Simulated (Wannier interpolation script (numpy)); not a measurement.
# Anomalous Hall conductivity of Ni

Nickel (Ni) in the cubic space group Fm3̄m, a = 3.524 Å. The ferromagnetic state has a spin moment of 0.67 μB an atom. Bands with spin–orbit coupling from PBE in Quantum ESPRESSO were turned into Wannier functions on 7 × 7 × 7 k-points and interpolated to 126 × 126 × 126 for the sum, with Fermi occupations at 300 K. Moments lie along a face diagonal of the cube. The conductivity is counted along the magnetisation, which points against the majority spins.

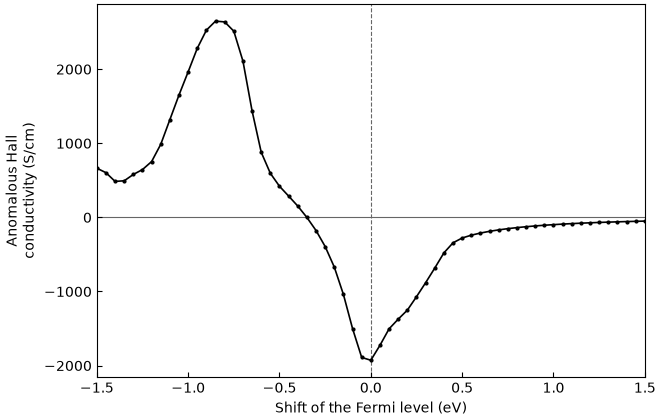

**What anomalous Hall conductivity does the plot give for the neutral crystal?** −1930 S/cm.

**Does the sign change within the plot, and where?** Yes, at about −0.35 eV.

**Would a small change of filling matter?** Somewhat: within ±0.1 eV the value runs from −1930 to −1500 S/cm.

The unnamed code, with its own potentials, gives −1890 S/cm for the same cell. Small kinks in the curve can come from the finite mesh. About −650 S/cm is measured for bulk nickel, as quoted by X. Wang and co-workers, arXiv:0708.0858 (2007), who compute −2203 S/cm with moments along a body diagonal. The value here has the measured sign and is 3.0 times the measured size. Part of the excess is put down to the functional, which splits nickel's spin bands too far. The horizontal axis shifts the Fermi level through fixed bands, a rough stand-in for doping or alloying. This is the intrinsic part alone; skew scattering and side jump are left out.

Wall times in the study that this comes from, which may hold more runs than are used here (PBE, spin-orbit, Ni, 1 atom, cutoff 1129.3 eV), on shared hosts:

| program | run | k-mesh | hardware | wall time |
| --- | --- | --- | --- | --- |
| Quantum ESPRESSO's pw.x | SCF | 10×10×10 | 4 MPI ranks of Arm Neoverse N1 | 80 s |
| Quantum ESPRESSO's pw.x | states at fixed density | 7×7×7 | 4 MPI ranks of Arm Neoverse N1 | 2.6 min |
| Wannier interpolation script | sums over meshes up to 126×126×126 | 7×7×7 | 4 threads of Arm Neoverse N1 | 2.6 min |

Each time is that of one step. Some steps read the files of earlier runs, which need not all be listed here.
